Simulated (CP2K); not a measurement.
**CoSi: density, localisation and related maps**

```cif
data_structure
_symmetry_space_group_name_H-M 'P 1'
_symmetry_Int_Tables_number 1
_cell_length_a 2.7813
_cell_length_b 2.7813
_cell_length_c 2.7813
_cell_angle_alpha 90.000
_cell_angle_beta 90.000
_cell_angle_gamma 90.000
_cell_volume 21.52
loop_
_atom_site_label
_atom_site_type_symbol
_atom_site_fract_x
_atom_site_fract_y
_atom_site_fract_z
_atom_site_occupancy
Co1 Co 0.00000 0.00000 0.00000 1
Si1 Si 0.50000 0.50000 0.50000 1
```

Space group Pm-3m; a structure from a database of computed crystals, not necessarily the ambient phase; spin-polarised.

All numbers below come from CP2K 2026.2, Kohn-Sham DFT of a periodic cell, PBE, GTH-PBE with UZH-TZVP basis.

In a pseudopotential calculation such maps are meaningful between the atoms, not at the nuclei.

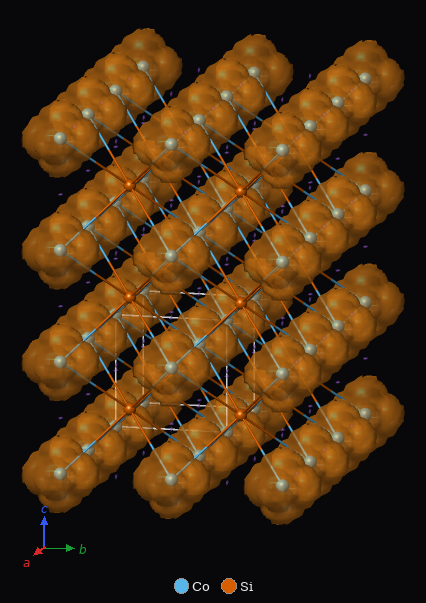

Figure 1. Isosurfaces of the magnetisation density (up minus down) at +0.03 (orange) and −0.03 e/Å³ (purple), seen slightly off an axis. Sticks mark near contacts.

Describe the spin distribution.

The spin density sits on Co: +0.6 μB in one cell of 2 atoms: parallel moments, as they must be, since the calculation's own cell holds one magnetic site. The cell of the calculation (2 atoms) carries 0.6 μB of net spin moment.

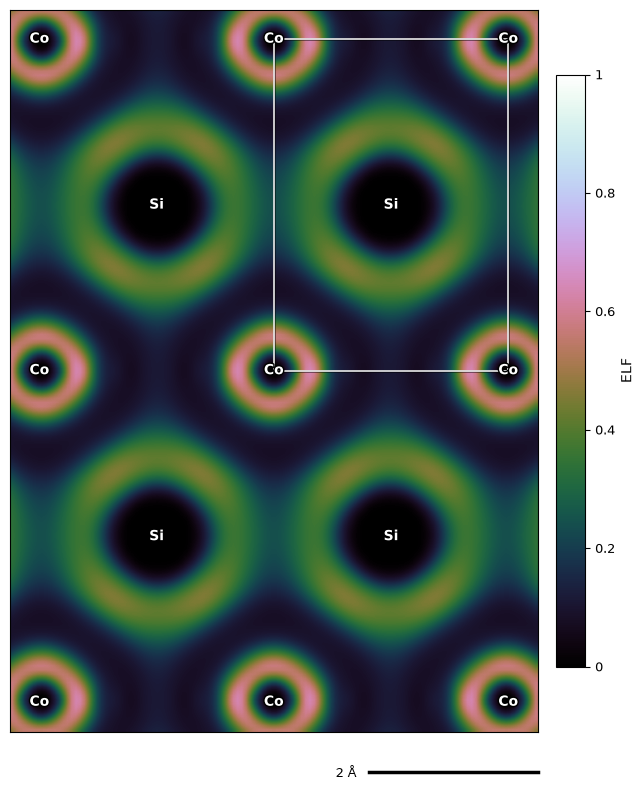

Figure 2. ELF of the up spins on the (101̄) plane of the conventional cell.

Describe what can be read from this map.

The section cuts through Co and Si sites.
Co–Si (2.41 Å): the ELF is about 0.25 at the midpoint.
The features right at Co lie inside the core regions, where the map follows smoothed inner orbitals and isn't to be read closely.

The PBE single point behind this (2 atoms in its input) took 9.5 min of wall time on one thread of Arm Neoverse N1. The command was `OMP_NUM_THREADS=1 cp2k.psmp -i cosi_scf.inp -o cosi_scf.out`. The host was shared with other jobs.
